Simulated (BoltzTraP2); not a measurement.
# AlAs: Seebeck coefficient across the gap

AlAs (space group P6₃mc, No. 186); a = 3.971 Å and c = 6.529 Å. Bands from the unnamed code with LDA, interpolated and summed by BoltzTraP2 with a constant relaxation time.

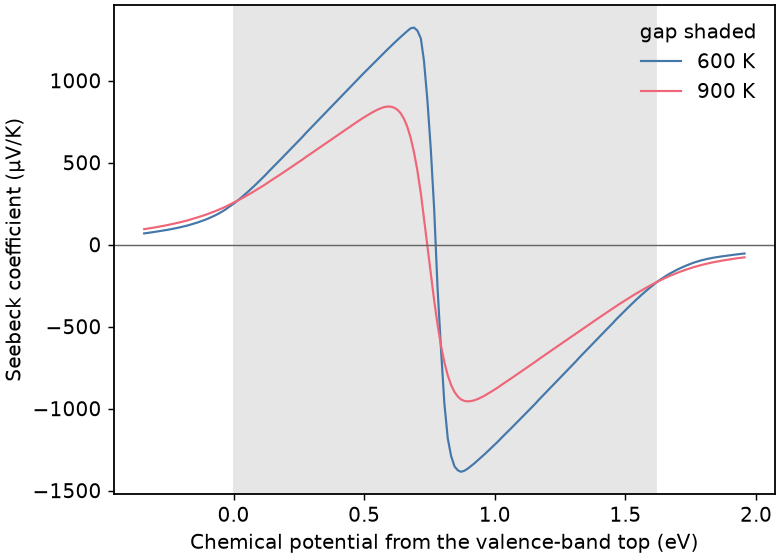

At 600 K S reaches 1324 µV/K on the hole side of the gap and −1385 µV/K on the electron side. It passes through zero at 0.77 eV, where the parts of holes and electrons cancel, close to the middle of the gap. The rule of Goldsmid and Sharp, E_g ≈ 2e|S|T at the largest |S|, gives 1.66 eV; the gap of these bands is 1.62 eV. LDA tends to make gaps too small, and the peaks with them. The bands have no spin–orbit coupling, which in a crystal with As shifts and splits the band edges somewhat. AlAs normally takes another structure (F4̄3m).

Unless a measurement is named, the values are calculated.

Wall times in the study that this comes from, which may hold more runs than are used here (LDA, AlAs, 4 atoms), all on 2 threads of Arm Neoverse V2, shared host:

| program | run | k-mesh | cutoff | dense mesh | wall time |
| --- | --- | --- | --- | --- | --- |
| unnamed code | cell relaxation | 9×9×4 | 420 eV | – | 7.2 s |
| unnamed code | SCF, dense-mesh levels and bands, from a saved state | 9×9×4 | 420 eV | 18×18×10 | 24 s |
| BoltzTraP2 | BoltzTraP2 interpolation and integration | – | – | 18×18×10 | 5 s |
